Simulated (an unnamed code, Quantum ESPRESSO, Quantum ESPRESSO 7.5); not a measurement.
# Hf(0001), 4 layers against a metal electrode

Aim: potential against charge for Hf(0001), 4 layers facing a metal electrode, and the capacitance that follows.

Calculated with Quantum ESPRESSO 7.5; plane-wave DFT, PBE, GBRV ultrasoft pseudopotentials (geometry by the unnamed code with PAW datasets; geometry under PBE).

**Measured values to reproduce.**

“Anisotropic work function of elemental crystals” (2019, arxiv:1902.07811) quotes from earlier work for Hf (polycrystalline sample, no single face): work function, loosely compared (polycrystalline sample, no single face) 3.9 eV.

## 1. The structure

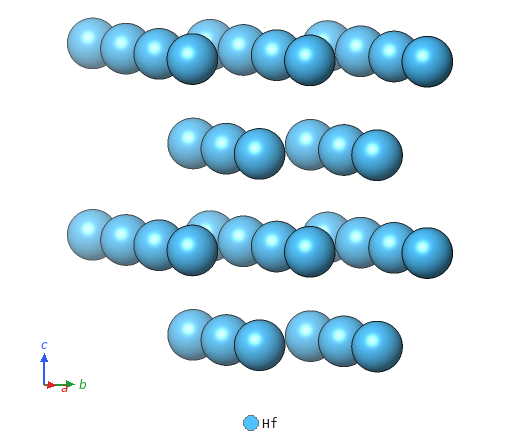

Start, viewed from the side, with the c axis up; hafnium blue. 3×2×1 cells are drawn. Some periodic images of atoms are drawn too.

The cell holds 4 atoms: 4 Hf. Cell: a = 3.200 Å, b = 3.200 Å, c = 22.594 Å, α = 90.0°, β = 90.0°, γ = 60.0°. It derives from Hf. Vacuum lies along c.

## 2. Geometry from the unnamed code

A relaxation in the unnamed code fixes the structure of this slab for the runs on it.

File input.yaml:

```yaml
crystal:
  lattice:
    - [3.2, 0.0, 0.0]
    - [1.6, 2.7712812921, 0.0]
    - [0.0, 0.0, 22.5936]
  atoms:
    - { symbol: Hf, position: [0.6666666667, 0.6666666667, 0.3319524113] }
    - { symbol: Hf, position: [0.0, 0.0, 0.4439841371] }
    - { symbol: Hf, position: [0.6666666667, 0.6666666667, 0.5560158629] }
    - { symbol: Hf, position: [0.0, 0.0, 0.6680475887] }
kpoints:
  mp_grid: { grid: [12, 12, 1] }
hamiltonian:
  xc: pbe
scf:
  occupations: { method: fermi_dirac, width: 0.1 }
  convergence: { dr2_threshold: 1.0e-08 }
efield:
  axis: 3
  dipole_correction: true
  ramp_position: 0.97
  ramp_width: 0.04
relax:
  f_tol: 0.01
  constraints: [{ sites: [0, 1] }]
output:
  write_potential: true
  write_density: true
  volumetric_format: npy
```

Run with:

```
$ dft run input.yaml --threads 4 --pin off --max-ram 8192MiB --backend cpu --events-out ev --progress --plain --runs-dir out
```

Numbers of over 12 decimals in the logs are rounded to 6 here.

Log:

```text
Engine: dft, aarch64-unknown-linux-gnu
Pseudopotentials: kind: paw
Pseudopotential: Hf, paw, valence charge 26, recommended cutoff 420 eV (normal), Hf.paw
Functional definition: PBE
  parameter kappa = 0.804
  parameter beta = 0.066725
  exchange = pbe_x(kappa = kappa, mu = beta*pi^2/3)
  correlation = pbe_c(beta = beta)
Crystal: 4 atoms, lattice volume = 200.362 Å³
Basis set: ecut = 420 eV, 3963 PW (Γ), exchange–correlation on 48×48×320 points (8 copies of the dense FFT grid, shifted against one another)
Bands: 63, of which v1, the nominal top of the filled ones, is band 52 counted from 1 (51 counted from 0)
Symmetry: 6 space group operations
k-points: 19 of 144 (time reversal used)
Non-local potential: Hf, projectors of the file, l = 0: 3, l = 1: 2, l = 2: 2, l = 3: 3
PAW form: soft (Blöchl's): semilocal exchange-correlation on the pseudo side does not see the compensation charge
PAW one-centre angular grid: Hf, 590 points (default); XC on 64 Gauss nodes
Initial density: superposition of atomic densities (neutral atoms: chi_scale 0, normalization atom), corrected by the library's trained network
Initial wavefunctions: pseudopotential atomic-orbital guess
Functional: x = pbe(κ = 0.804, μ = 0.219515), c = pbe(β = 0.066725)
SCF iter   1: F=—  HF=-62883.574164 eV  |F-HF|=—  |Δ(HF+E_count)|=         —  Δρ=7.36e-3  dr2=2.49e0  ethr=1.77e-3  p=-0.002 e·Å  D=-1.75e-3 V/Å  ΔV_dip=0.04 eV  dr2_dipole=8.27e-3  V_vac-E_F(+/−)=4.49/4.45 eV  ⟨swp⟩=5.6  Hψ=3904  notcnv=0
efield: sawtooth ramp at fractional position 0.9700 (set: `efield.ramp_position`, or a place that a band, a saddle search or an elastic batch's reference lends), width 0.0400; the density the first Hamiltonian is built on has a dipole p = -0.002 e·Å; the dipole correction subtracts the counter field D = -1.75e-3 V/Å, which shifts the + side's vacuum level by +0.04 eV against the − side's; the planar-averaged density in the ramp window peaks in size at 8.5e-5 e/Å³
preconditioner: auto → LDOS  [metal: Δε(μ)=0.011 eV  Ē_g=17.068 eV  σ=0.100 eV  W_gap=0.03  n_scr=58 (ndim 8)  ℏωp=25.7 eV  f_vac=0.499  D(μ)=6.26/eV (n_scr^D=46)  β→1.0]
SCF iter   2: F=—  HF=-62883.510561 eV  |F-HF|=—  |Δ(HF+E_count)|=   6.36e-2  Δρ=2.27e-3  dr2=5.43e-2  ethr=1.77e-3  p=-0.000 e·Å  D=-1.20e-5 V/Å  ΔV_dip=0.00 eV  dr2_dipole=1.39e-4  V_vac-E_F(+/−)=4.35/4.35 eV  ⟨swp⟩=2.1  Hψ=1532  notcnv=0  defer=7
SCF iter   3: F=—  HF=-62883.507883 eV  |F-HF|=—  |Δ(HF+E_count)|=   2.68e-3  Δρ=1.41e-3  dr2=1.90e-2  ethr=5.22e-5  p=-0.000 e·Å  D=-1.15e-4 V/Å  ΔV_dip=0.00 eV  dr2_dipole=8.06e-6  V_vac-E_F(+/−)=4.38/4.38 eV  ⟨swp⟩=2.0  Hψ=2304  notcnv=0  defer=7
SCF iter   4: F=—  HF=-62883.506407 eV  |F-HF|=—  |Δ(HF+E_count)|=   1.48e-3  Δρ=3.33e-4  dr2=1.37e-3  ethr=1.82e-5  p=-0.000 e·Å  D=-5.10e-5 V/Å  ΔV_dip=0.00 eV  dr2_dipole=2.34e-8  V_vac-E_F(+/−)=4.37/4.37 eV  ⟨swp⟩=1.9  Hψ=1596  notcnv=0  defer=7
SCF iter   5: F=—  HF=-62883.506554 eV  |F-HF|=—  |Δ(HF+E_count)|=   1.47e-4  Δρ=1.21e-4  dr2=3.57e-5  ethr=1.32e-6  p=-0.000 e·Å  D=-1.84e-5 V/Å  ΔV_dip=0.00 eV  dr2_dipole=3.17e-7  V_vac-E_F(+/−)=4.36/4.36 eV  ⟨swp⟩=1.9  Hψ=1585  notcnv=0  defer=7
SCF iter   6: F=—  HF=-62883.506634 eV  |F-HF|=—  |Δ(HF+E_count)|=   7.99e-5  Δρ=4.83e-5  dr2=6.95e-6  ethr=3.44e-8  p=-0.000 e·Å  D=-9.38e-6 V/Å  ΔV_dip=0.00 eV  dr2_dipole=5.62e-9  V_vac-E_F(+/−)=4.36/4.36 eV  ⟨swp⟩=2.1  Hψ=2080  notcnv=0  defer=7
SCF iter   7: F=—  HF=-62883.506525 eV  |F-HF|=—  |Δ(HF+E_count)|=   1.09e-4  Δρ=1.70e-5  dr2=9.31e-7  ethr=6.68e-9  p=-0.000 e·Å  D=-3.93e-6 V/Å  ΔV_dip=0.00 eV  dr2_dipole=5.27e-14  V_vac-E_F(+/−)=4.36/4.36 eV  ⟨swp⟩=2.0  Hψ=2033  notcnv=0  defer=7
SCF iter   8: F=—  HF=-62883.506526 eV  |F-HF|=—  |Δ(HF+E_count)|=   1.13e-6  Δρ=7.56e-6  dr2=1.35e-7  ethr=8.95e-10  p=-0.000 e·Å  D=-8.24e-7 V/Å  ΔV_dip=0.00 eV  dr2_dipole=1.61e-9  V_vac-E_F(+/−)=4.36/4.36 eV  ⟨swp⟩=2.2  Hψ=2070  notcnv=0  defer=7
SCF iter   9: F=—  HF=-62883.506526 eV  |F-HF|=—  |Δ(HF+E_count)|=   3.32e-7  Δρ=2.53e-6  dr2=1.53e-8  ethr=1.30e-10  p=0.000 e·Å  D=1.29e-6 V/Å  ΔV_dip=-0.00 eV  dr2_dipole=2.33e-10  V_vac-E_F(+/−)=4.36/4.36 eV  ⟨swp⟩=2.3  Hψ=2070  notcnv=0  defer=7
SCF iter  10: F=-62883.506526 eV  HF=-62883.506526 eV  |F-HF|=3.90e-9  |Δ(HF+E_count)|=   6.45e-8  Δρ=8.58e-7  dr2=3.07e-9  ethr=9.62e-12  p=0.000 e·Å  D=2.82e-6 V/Å  ΔV_dip=-0.00 eV  dr2_dipole=7.82e-12  V_vac-E_F(+/−)=4.36/4.36 eV  ⟨swp⟩=9.2  Hψ=8644  notcnv=0
SCF 1 converged in 10 iterations: F = -62883.506526 eV  dr2 = 3.07e-9
  greatest PAW one-centre occupation: 0.999 electrons in one spin orbital (limit 2), on the Hf atom at site 0 (counted from 0), in its partial waves of l = 0
relax step   1: F+E_penalty+E_count = -62883.50652648 eV  Δ(F+E_penalty+E_count) = +0.000e0 eV  max|allowed force component| = 8.191e-1 eV/Å  Δτ_max = 0.0000 Å  (10 SCF iters, accepted)
Initial density: handed on by an earlier stage of this run
Initial wavefunctions: those handed on with the density
SCF iter   1: F=—  HF=-62883.670870 eV  |F-HF|=—  |Δ(HF+E_count)|=         —  Δρ=1.01e-2  dr2=3.72e0  ethr=3.10e-3  p=0.000 e·Å  D=2.84e-6 V/Å  ΔV_dip=-0.00 eV  dr2_dipole=1.04e0  V_vac-E_F(+/−)=4.38/4.38 eV  ⟨swp⟩=4.1  Hψ=2489  notcnv=0  defer=4
efield: sawtooth ramp at fractional position 0.9700 (set: `efield.ramp_position`, or a place that a band, a saddle search or an elastic batch's reference lends), width 0.0400; the density the first Hamiltonian is built on has a dipole p = 0.000 e·Å; the dipole correction subtracts the counter field D = 2.84e-6 V/Å, which shifts the + side's vacuum level by -0.00 eV against the − side's; the planar-averaged density in the ramp window peaks in size at 3.1e-6 e/Å³
preconditioner: auto → LDOS  [metal: Δε(μ)=0.008 eV  Ē_g=17.092 eV  σ=0.100 eV  W_gap=0.02  n_scr=58 (ndim 8)  ℏωp=25.7 eV  f_vac=0.505  D(μ)=5.33/eV (n_scr^D=14)  β→1.0]
SCF iter   2: F=—  HF=-62883.538918 eV  |F-HF|=—  |Δ(HF+E_count)|=   1.32e-1  Δρ=6.36e-3  dr2=4.48e-1  ethr=3.10e-3  p=0.009 e·Å  D=7.90e-3 V/Å  ΔV_dip=-0.18 eV  dr2_dipole=4.46e-2  V_vac-E_F(+/−)=4.18/4.36 eV  ⟨swp⟩=2.6  Hψ=1711  notcnv=0  defer=10
SCF iter   3: F=—  HF=-62883.508460 eV  |F-HF|=—  |Δ(HF+E_count)|=   3.05e-2  Δρ=2.95e-3  dr2=4.73e-2  ethr=4.30e-4  p=0.006 e·Å  D=5.15e-3 V/Å  ΔV_dip=-0.12 eV  dr2_dipole=1.13e-4  V_vac-E_F(+/−)=4.26/4.38 eV  ⟨swp⟩=3.0  Hψ=2347  notcnv=0  defer=10
[...]
SCF iter   7: F=—  HF=-62883.565808 eV  |F-HF|=—  |Δ(HF+E_count)|=   1.58e-5  Δρ=1.81e-5  dr2=7.05e-7  ethr=1.24e-8  p=0.002 e·Å  D=1.64e-3 V/Å  ΔV_dip=-0.04 eV  dr2_dipole=8.14e-8  V_vac-E_F(+/−)=4.34/4.38 eV  ⟨swp⟩=2.1  Hψ=2209  notcnv=0  defer=8
SCF iter   8: F=—  HF=-62883.565697 eV  |F-HF|=—  |Δ(HF+E_count)|=   1.11e-4  Δρ=6.90e-6  dr2=3.83e-7  ethr=6.78e-10  p=0.002 e·Å  D=1.55e-3 V/Å  ΔV_dip=-0.03 eV  dr2_dipole=1.44e-7  V_vac-E_F(+/−)=4.34/4.38 eV  ⟨swp⟩=2.3  Hψ=2140  notcnv=0  defer=8
SCF iter   9: F=—  HF=-62883.565697 eV  |F-HF|=—  |Δ(HF+E_count)|=   9.59e-8  Δρ=2.37e-6  dr2=6.99e-8  ethr=3.68e-10  p=0.002 e·Å  D=1.52e-3 V/Å  ΔV_dip=-0.03 eV  dr2_dipole=2.62e-8  V_vac-E_F(+/−)=4.34/4.38 eV  ⟨swp⟩=1.9  Hψ=1274  notcnv=0  defer=8
SCF iter  10: F=—  HF=-62883.565697 eV  |F-HF|=—  |Δ(HF+E_count)|=   1.47e-8  Δρ=9.28e-7  dr2=1.89e-8  ethr=6.72e-11  p=0.002 e·Å  D=1.50e-3 V/Å  ΔV_dip=-0.03 eV  dr2_dipole=8.93e-9  V_vac-E_F(+/−)=4.34/4.38 eV  ⟨swp⟩=2.3  Hψ=1790  notcnv=0  defer=8
SCF iter  11: F=-62883.565697 eV  HF=-62883.565697 eV  |F-HF|=1.23e-9  |Δ(HF+E_count)|=  1.60e-10  Δρ=3.04e-7  dr2=1.02e-9  ethr=9.62e-12  p=0.002 e·Å  D=1.50e-3 V/Å  ΔV_dip=-0.03 eV  dr2_dipole=1.96e-10  V_vac-E_F(+/−)=4.34/4.38 eV  ⟨swp⟩=9.8  Hψ=9010  notcnv=0
SCF 3 converged in 11 iterations: F = -62883.565697 eV  dr2 = 1.02e-9
relax step   3: F+E_penalty+E_count = -62883.56569718 eV  Δ(F+E_penalty+E_count) = -5.917e-2 eV  max|allowed force component| = 1.717e-1 eV/Å  Δτ_max = 0.0893 Å  (11 SCF iters, accepted)
[...]
relax step   4: F+E_penalty+E_count = -62883.56765339 eV  Δ(F+E_penalty+E_count) = -1.956e-3 eV  max|allowed force component| = 4.707e-2 eV/Å  Δτ_max = 0.0184 Å  (8 SCF iters, accepted)
SCF iter   1: F=—  HF=-62883.568102 eV  |F-HF|=—  |Δ(HF+E_count)|=         —  Δρ=3.74e-4  dr2=2.74e-3  ethr=5.70e-5  p=0.003 e·Å  D=2.32e-3 V/Å  ΔV_dip=-0.05 eV  dr2_dipole=5.63e-5  V_vac-E_F(+/−)=4.33/4.38 eV  ⟨swp⟩=2.0  Hψ=1659  notcnv=0  defer=9
efield: sawtooth ramp at fractional position 0.9700 (set: `efield.ramp_position`, or a place that a band, a saddle search or an elastic batch's reference lends), width 0.0400; the density the first Hamiltonian is built on has a dipole p = 0.003 e·Å; the dipole correction subtracts the counter field D = 2.32e-3 V/Å, which shifts the + side's vacuum level by -0.05 eV against the − side's; the planar-averaged density in the ramp window peaks in size at 2.6e-6 e/Å³
preconditioner: auto → LDOS  [metal: Δε(μ)=0.009 eV  Ē_g=17.042 eV  σ=0.100 eV  W_gap=0.02  n_scr=58 (ndim 8)  ℏωp=25.7 eV  f_vac=0.503  D(μ)=6.18/eV (n_scr^D=46)  β→1.0]
SCF iter   2: F=—  HF=-62883.567971 eV  |F-HF|=—  |Δ(HF+E_count)|=   1.31e-4  Δρ=1.92e-4  dr2=3.78e-4  ethr=2.64e-6  p=0.002 e·Å  D=1.97e-3 V/Å  ΔV_dip=-0.04 eV  dr2_dipole=1.38e-5  V_vac-E_F(+/−)=4.34/4.38 eV  ⟨swp⟩=2.0  Hψ=1512  notcnv=0  defer=9
SCF iter   3: F=—  HF=-62883.567960 eV  |F-HF|=—  |Δ(HF+E_count)|=   1.17e-5  Δρ=9.23e-5  dr2=4.15e-5  ethr=3.64e-7  p=0.002 e·Å  D=2.11e-3 V/Å  ΔV_dip=-0.05 eV  dr2_dipole=2.28e-8  V_vac-E_F(+/−)=4.33/4.38 eV  ⟨swp⟩=2.0  Hψ=2092  notcnv=0  defer=9
SCF iter   4: F=—  HF=-62883.567963 eV  |F-HF|=—  |Δ(HF+E_count)|=   2.84e-6  Δρ=2.58e-5  dr2=7.01e-6  ethr=3.99e-8  p=0.002 e·Å  D=2.09e-3 V/Å  ΔV_dip=-0.05 eV  dr2_dipole=2.68e-6  V_vac-E_F(+/−)=4.33/4.38 eV  ⟨swp⟩=2.0  Hψ=2092  notcnv=0  defer=9
SCF iter   5: F=—  HF=-62883.567851 eV  |F-HF|=—  |Δ(HF+E_count)|=   1.11e-4  Δρ=9.84e-6  dr2=2.68e-7  ethr=6.74e-9  p=0.002 e·Å  D=2.09e-3 V/Å  ΔV_dip=-0.05 eV  dr2_dipole=4.41e-9  V_vac-E_F(+/−)=4.33/4.38 eV  ⟨swp⟩=2.0  Hψ=1698  notcnv=0  defer=9
SCF iter   6: F=—  HF=-62883.567851 eV  |F-HF|=—  |Δ(HF+E_count)|=   6.20e-8  Δρ=3.48e-6  dr2=5.10e-8  ethr=2.57e-10  p=0.002 e·Å  D=2.10e-3 V/Å  ΔV_dip=-0.05 eV  dr2_dipole=3.94e-9  V_vac-E_F(+/−)=4.33/4.38 eV  ⟨swp⟩=2.0  Hψ=2113  notcnv=0  defer=9
SCF iter   7: F=—  HF=-62883.567851 eV  |F-HF|=—  |Δ(HF+E_count)|=   2.73e-8  Δρ=1.36e-6  dr2=1.04e-8  ethr=9.62e-12  p=0.002 e·Å  D=2.11e-3 V/Å  ΔV_dip=-0.05 eV  dr2_dipole=3.58e-10  V_vac-E_F(+/−)=4.33/4.38 eV  ⟨swp⟩=10.5  Hψ=9658  notcnv=0
SCF iter   8: F=-62883.567851 eV  HF=-62883.567851 eV  |F-HF|=1.62e-9  |Δ(HF+E_count)|=   1.80e-9  Δρ=5.58e-7  dr2=1.53e-9  ethr=9.62e-12  p=0.002 e·Å  D=2.11e-3 V/Å  ΔV_dip=-0.05 eV  dr2_dipole=3.50e-10  V_vac-E_F(+/−)=4.33/4.38 eV  ⟨swp⟩=9.8  Hψ=8461  notcnv=0
SCF 5 converged in 8 iterations: F = -62883.567851 eV  dr2 = 1.53e-9
relax step   5: F+E_penalty+E_count = -62883.56785131 eV  Δ(F+E_penalty+E_count) = -1.979e-4 eV  max|allowed force component| = 1.830e-3 eV/Å  Δτ_max = 0.0096 Å  (8 SCF iters, accepted)
NSCF: frozen V_eff on 19 k-points
the band table was solved once a step of the walk had ended and its energy, with any forces and stress, was formed, with the checks that follow a solve (5137 applications of the Hamiltonian). They found nothing against the state; the energy, forces and stress were not computed again (output.eigenvalues in the input reference)
WARN: The output density's exchange-correlation potential varies sharply where the density is thin. Do not read a vacuum level from v_tot or v_xc, or from such a field of the output density. On a cell that repeats whose density bears no net charge and no dipole along the vacuum's axis use v_es (v_loc + v_h of the components); under efield.dipole_correction with no amplitude use v_es + v_field, which holds any externa [...]
SCF converged after 8 iterations
Free energy (F): -62883.567851 eV
Harris-Foulkes:  -62883.567851 eV  (|F-HF|=1.62e-9)
Internal energy: -62883.372102 eV  (E = F + TS)
E sigma→0 (E₀):  -62883.469977 eV
Entropy (-TS):   -0.195749 eV (-48.937 meV/atom)
Fermi energy:    6.606832 eV
Dipole field:    D = 0.002139 V/Å  (p = 0.002368 e·Å, saw-weighted, corrected)
Work function:   Φ+ = 4.3322 eV   Φ− = 4.3805 eV
Levels:          The Fermi level and band energies are counted from a zero that moves with the ramp; work functions are not
--- Per-component energies (eV) ---
  E_band       = -1241.951295
  E_kinetic    = 1692.850513
  E_local      = -152151.956781  (includes V_loc(G=0)·N_el)
  E_nonlocal   = -4977.790859
  E_hartree    = 74783.505760
  E_xc         = -1197.749522
  E_vxc        = -1061.043259  (∫ρ·V_xc dr)
  E_paw        = -27710.420890  (= ΣΔE_a)
  E_vpaw       = 5689.032913  (= ΣTr[D̂ρ^β])
  E_aug_tail   = -0.000005  (compensation charges beyond the density's cutoff)
  E_efield     = 0.000003  (sawtooth field / dipole correction)
  E_vefield    = -0.053884  (∫n·V_field dr)
  E_ewald      = 46678.189679
  E_smearing   = -0.195749  (= −TS)
  E_closure    = 0.000000  (closes the sum)
  Σ components = -62883.567851   (vs F -62883.567851, Δ=0.00e0)
--- Forces (eV/Å), atoms counted from 1 ---
  atom   1  Hf     0.00000000     0.00000000     0.66038222
  atom   2  Hf    -0.00000000    -0.00000000    -0.65687069
  atom   3  Hf    -0.00000000     0.00000000    -0.00182978
  atom   4  Hf     0.00000000    -0.00000000    -0.00168069
  max |Σ_I F_I| component: 1.05e-6 eV/Å
--- Band table (eV; the first three rows and the last of 19) ---
  k-point 0: bands = [... 48 lower, 6.3542, 6.6271, 7.0378, 7.3326, 7.6814, 7.6814, 7.7827, 7.7827, ... 7 higher]
  k-point 1: bands = [... 48 lower, 6.2716, 6.5717, 6.8793, 7.2133, 7.4983, 7.5204, 7.8396, 7.8421, ... 7 higher]
  k-point 2: bands = [... 48 lower, 5.9725, 6.2819, 6.4779, 6.8761, 7.0112, 7.2759, 7.6599, 7.9488, ... 7 higher]
  k-point 18: bands = [... 48 lower, 5.3200, 5.4889, 5.5743, 6.5652, 6.5928, 6.7664, 6.8043, 7.0219, ... 7 higher]
--- Relaxed structure (5 steps of the walk, 4 accepted, 0 SCFs on fresh bases) ---
  F+E_penalty+E_count = -62883.56785131 eV   max|allowed force component| = 1.830e-3 eV/Å
  atoms:
    - { symbol: Hf, position: [0.666667, 0.666667, 0.3319524113] }
    - { symbol: Hf, position: [0.0, 0.0, 0.443984] }
    - { symbol: Hf, position: [0.666667, 0.666667, 0.560822] }
    - { symbol: Hf, position: [-1.4432824253066198e-18, -5.773129701226504e-19, 0.666134] }
```

Wall time 30 s (4 threads of Arm Neoverse V1, shared host); peak memory 0.66 GiB.

Step by step:

```tsv
step	energy less that of the first step (eV)	largest force component (eV/Å)
1	0.0000	0.8191
2	0.0064	1.1134
3	-0.0592	0.1717
4	-0.0611	0.0471
5	-0.0613	0.0018
```

Relaxation step 2 was tried and not accepted.

Forces are held to the 6 operations that the run works with; a distortion that breaks them can't arise in this run.

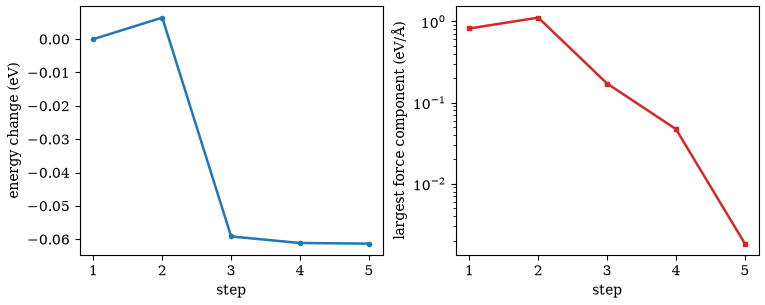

Energy and largest force along the relaxation.

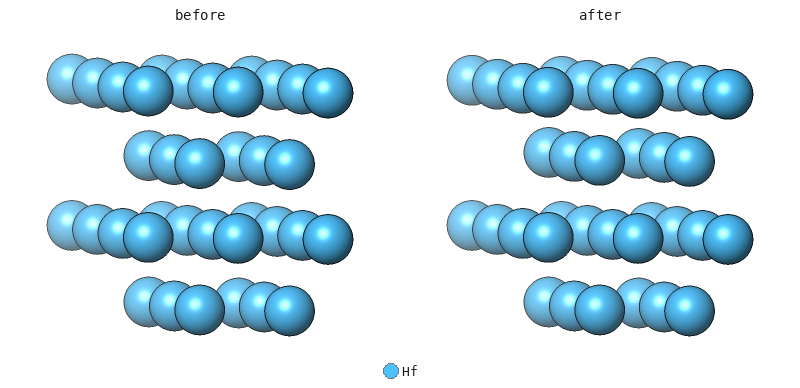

The structure before and after the relaxation, drawn at the same scale.

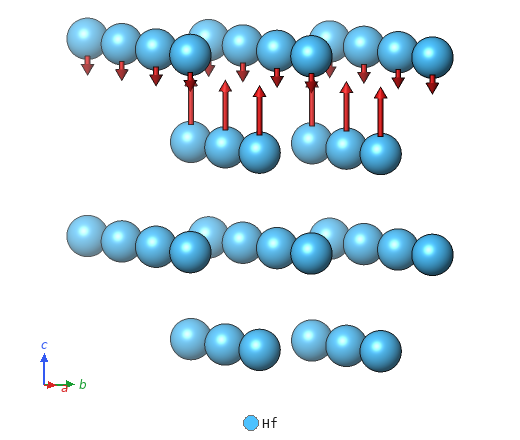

Displacements in the relaxation, exaggerated; the longest in the cell stands for 0.11 Å. 3×2×1 cells are drawn. Some periodic images of atoms are drawn too.

The atoms that moved most (Å):

```tsv
atom	dx	dy	dz	length
Hf3	0.000	0.000	0.109	0.109
Hf4	0.000	0.000	-0.043	0.043
```

The relaxed structure:

```cif
data_structure
_symmetry_space_group_name_H-M 'P 1'
_symmetry_Int_Tables_number 1
_cell_length_a 3.2000
_cell_length_b 3.2000
_cell_length_c 22.5936
_cell_angle_alpha 90.000
_cell_angle_beta 90.000
_cell_angle_gamma 60.000
_cell_volume 200.36
loop_
_atom_site_label
_atom_site_type_symbol
_atom_site_fract_x
_atom_site_fract_y
_atom_site_fract_z
_atom_site_occupancy
Hf1 Hf 0.66667 0.66667 0.33195 1
Hf2 Hf 0.00000 0.00000 0.44398 1
Hf3 Hf 0.66667 0.66667 0.56082 1
Hf4 Hf 0.00000 0.00000 0.66613 1
```

The relaxation lowers the energy by 15 meV an atom. Held were the atoms numbered 1 and 2; the forces quoted are those on the free ones.

This step gave:

* free energy: -62883.5679 eV
* energy at zero smearing: -62883.4700 eV
* smearing term TS: 0.1957 eV
* Fermi energy: 6.607 eV
* symmetry operations: 6
* work function of the upper face: 4.332 eV
* work function of the lower face: 4.381 eV
* dipole along the normal: 0.002368 e·Å

(Continued in part 2 of 6.)

[Logs are printed without paths, hosts, clocks, repeated set-up lines and the standing remarks that a program may print on its own settings, such as how far it seeks lower states.]

[Hosts, paths, dates, database ids (printed as entryN), source tags and the programs' standing remarks are cut or masked in the printed files.]

[Maps of the electrostatic potential energy from the unnamed code leave out the sawtooth potential of an applied field or a dipole correction, so their vacuum need not be flat; planar profiles and work functions include it.]
